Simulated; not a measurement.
**Single-point calculation, with input and output: Na**

- system: Na (2 atoms in the cell)
- method: DFT LDA, scalar-relativistic, plane waves, PAW, no spin polarisation

The structure derives from a Materials Project entry. Figures and captions count atoms from 1; the log counts them from 0 in places.

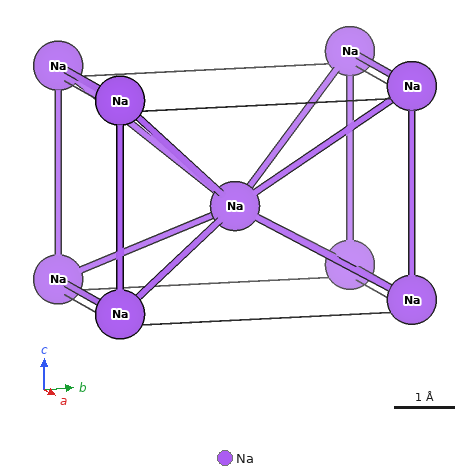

The structure as given in the input (ball-and-stick view of the cell of the calculation, set on other vectors, seen slightly off an axis). Near neighbours in the crystal (not all of them lie inside the picture): Na has 12 Na at 3.45 to 3.85 Å.

Input file
```yaml
crystal:
  lattice:
    - [0.0, -3.6505587153, 0.0]
    - [-3.6505587153, 0.0, 0.0]
    - [0.0, 0.0, -5.1263622539]
  atoms:
    - { symbol: Na, position: [0.5, 0.5546055893, 0.5] }
    - { symbol: Na, position: [0.0, -0.0546055893, 0.0] }
basis:
  ecutwfc: 520.0
kpoints:
  mp_grid: { grid: [12, 12, 10] }
hamiltonian:
  xc: lda
  pseudopotentials: { kind: paw }
scf:
  occupations: { method: gaussian, width: 0.15 }
output:
  forces: true
  stress: true
  eigenvalues: true
```

Launched with:
```bash
dft run input.yaml --threads 1 --pin off --max-ram 2048MiB --backend cpu --events-out ev --progress --plain --runs-dir out
```

What the program printed
```
Engine: dft, aarch64-unknown-linux-gnu
Pseudopotentials: kind: paw
Pseudopotential: Na, paw, valence charge 9, recommended cutoff 420 eV (normal), Na.paw
Functional definition: SPW92
  exchange = slater_x
  correlation = pw_c
Crystal: 2 atoms, lattice volume = 68.317 Å³
Basis set: ecut = 520 eV, 1859 PW (Γ)
Bands: 13, of which v1, the nominal top of the filled ones, is band 9 counted from 1 (8 counted from 0)
Symmetry: 8 space group operations
Space group: Pmmn (ITA 59), of the structure as read, at distance tolerance 4.1e-5 Å
k-points: 294 of 1440
Non-local potential: Na, projectors of the file, l = 0: 3, l = 1: 2, l = 2: 1
PAW form: soft (Blöchl's): semilocal exchange-correlation on the pseudo side does not see the compensation charge
PAW frozen core: Na, regenerated for the run's functional, and the local potential with it (the file was generated under x = pbe(κ = 0.804, μ = 0.2195149727645171), c = pbe(β = 0.06672455060314922))
PAW one-centre angular grid: Na, 110 points (default); XC on 64 Gauss nodes
Initial density: superposition of atomic densities (neutral atoms: chi_scale 0, normalization atom), corrected by the library's trained network
Initial wavefunctions: pseudopotential atomic-orbital guess
Functional: x = slater, c = lda
SCF iter   1: F=—  HF=-2933.198749 eV  |F-HF|=—  |Δ(HF+E_count)|=         —  Δρ=5.57e-3  dr2=8.86e-3  ethr=1.77e-3  ⟨swp⟩=4.4  Hψ=19469  notcnv=0
preconditioner: auto → Kerker (q_TF=auto, 2.184 Å⁻¹)  [metal: Δε(μ)=0.017 eV  Ē_g=4.998 eV  σ=0.150 eV  W_gap=0.06  n_scr=14 (ndim 8)  ℏωp=6.4 eV  f_vac=0.000  D(μ)=0.95/eV (n_scr^D=2)]
SCF iter   2: F=—  HF=-2933.191277 eV  |F-HF|=—  |Δ(HF+E_count)|=   7.47e-3  Δρ=1.63e-3  dr2=1.04e-3  ethr=4.92e-5  ⟨swp⟩=2.0  Hψ=8496  notcnv=0
SCF iter   3: F=—  HF=-2933.190998 eV  |F-HF|=—  |Δ(HF+E_count)|=   2.78e-4  Δρ=3.38e-4  dr2=1.35e-4  ethr=5.80e-6  ⟨swp⟩=2.2  Hψ=6207  notcnv=0
SCF iter   4: F=—  HF=-2933.191033 eV  |F-HF|=—  |Δ(HF+E_count)|=   3.50e-5  Δρ=1.13e-4  dr2=1.19e-5  ethr=7.48e-7  ⟨swp⟩=1.8  Hψ=4172  notcnv=0
SCF iter   5: F=—  HF=-2933.191033 eV  |F-HF|=—  |Δ(HF+E_count)|=   9.54e-7  Δρ=1.02e-4  dr2=3.27e-6  ethr=6.64e-8  ⟨swp⟩=2.0  Hψ=6224  notcnv=0
SCF iter   6: F=-2933.191030 eV  HF=-2933.191030 eV  |F-HF|=1.16e-7  |Δ(HF+E_count)|=   2.78e-6  Δρ=1.51e-5  dr2=9.85e-8  ethr=5.56e-10  ⟨swp⟩=4.0  Hψ=16172  notcnv=0
SCF 1 converged in 6 iterations: F = -2933.191030 eV  dr2 = 9.85e-8
  greatest PAW one-centre occupation: 0.999 electrons in one spin orbital (limit 2), on the Na atom at site 1 (counted from 0), in its partial waves of l = 0
```

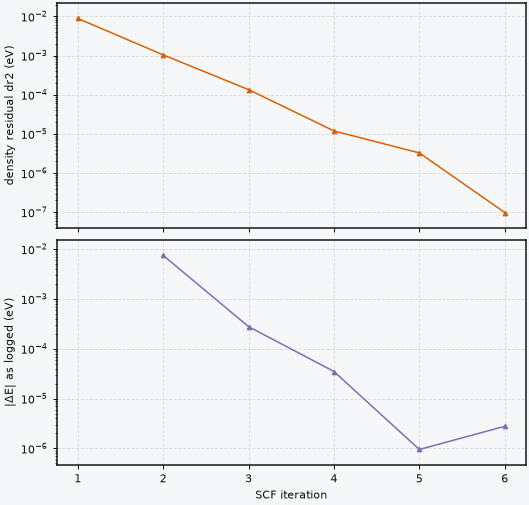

Convergence of the self-consistent field: density residual dr2 and size of the energy change against the SCF iteration. The residual falls at every step.

```
SCF converged after 6 iterations
Free energy (F): -2933.191030 eV
Harris-Foulkes:  -2933.191030 eV  (|F-HF|=1.16e-7)
Internal energy: -2933.180379 eV  (E = F + TS)
E sigma→0 (E₀):  -2933.185704 eV
Entropy (-TS):   -0.010651 eV (-5.325 meV/atom)
Fermi energy:    1.921535 eV
--- Per-component energies (eV) ---
  E_band       = -477.111287
  E_kinetic    = 240.425851
  E_local      = -2842.264468  (includes V_loc(G=0)·N_el)
  E_nonlocal   = 233.311670
  E_hartree    = 1034.846092
  E_xc         = -74.856358
  E_vxc        = -97.400549  (∫ρ·V_xc dr)
  E_paw        = -489.350687  (= ΣΔE_a)
  E_vpaw       = -80.858234  (= ΣTr[D̂ρ^β])
  E_aug_tail   = -0.000005  (compensation charges beyond the density's cutoff)
  E_ewald      = -1035.574255
  E_core_change = 0.281780  (= ΣΔE_core)
  E_smearing   = -0.010651  (= −TS)
  E_closure    = -0.000000  (closes the sum)
  Σ components = -2933.191030   (vs F -2933.191030, Δ=0.00e0)
--- Forces (eV/Å), atoms counted from 1 ---
  atom   1  Na     0.14988376     0.00000000     0.00000000
  atom   2  Na    -0.14988376     0.00000000     0.00000000
  max |Σ_I F_I| component: 2.78e-17 eV/Å
--- Stress (GPa, compression-positive) ---
       -0.357996       0.000000       0.000000
        0.000000      -0.020760       0.000000
        0.000000       0.000000       0.074974
  P = ⅓ Tr σ = -0.1013 GPa (-1.013 kbar)
--- Band table (eV; the first three rows and the last of 294) ---
  k-point 0: bands = ["-50.5114", "-50.5065", "-23.0494", "-23.0176", "-23.0122", "-22.9977", "-22.9964", "-22.9962", "-1.5315", "3.8284", "4.3998", "8.4413", "9.3352"]
  k-point 1: bands = ["-50.5113", "-50.5067", "-23.0483", "-23.0171", "-23.0123", "-22.9979", "-22.9971", "-22.9969", "-1.4722", "3.0451", "5.2727", "8.4965", "9.3805"]
  k-point 2: bands = ["-50.5109", "-50.5070", "-23.0450", "-23.0156", "-23.0130", "-22.9994", "-22.9985", "-22.9984", "-1.2948", "2.1260", "6.4598", "8.6617", "9.5146"]
  k-point 293: bands = ["-50.5071", "-50.5071", "-23.0381", "-23.0381", "-23.0267", "-23.0267", "-23.0092", "-23.0092", "4.9556", "4.9556", "5.0639", "5.0639", "5.2159"]
```

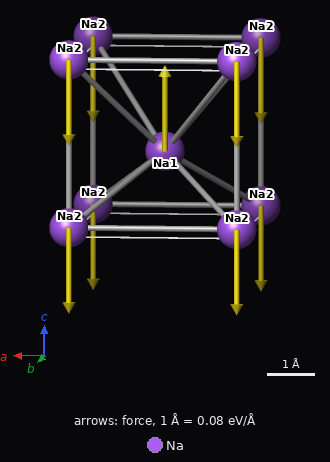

Forces on the atoms as yellow arrows (ball-and-stick view of the cell of the calculation, set on other vectors, seen at an oblique angle; atoms are numbered from 1 in the order of the input). The largest act on Na1, Na2 (0.15 eV/Å). The geometry is not a stationary point of this energy.

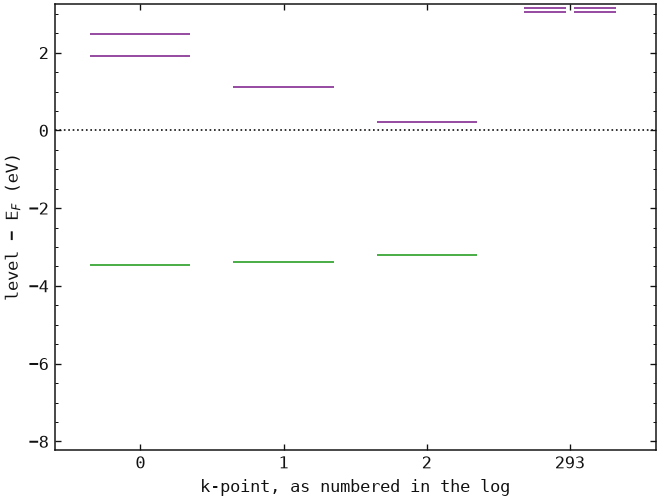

Kohn–Sham levels near the Fermi level (dotted) at the few k-points that the log prints; levels within 0.02 eV of each other stand side by side. The system is metallic on the full mesh.

Results in brief

| quantity | value |
| --- | --- |
| outcome | converged |
| space group (tolerance 0.01 Å) | Pmmn (59) |
| electrons treated | 18 |
| free energy | −2933.1910 eV |
| Fermi energy | 1.922 eV |
| gap on the k-point mesh | none (metallic) |
| pressure | −0.10 GPa |
| largest force (length of the vector) | 0.150 eV/Å |
| hardware | 1 thread of Arm Neoverse N1, 60 GiB of memory available, shared host |
| wall time | 28 s |
| peak memory | 0.53 GiB |
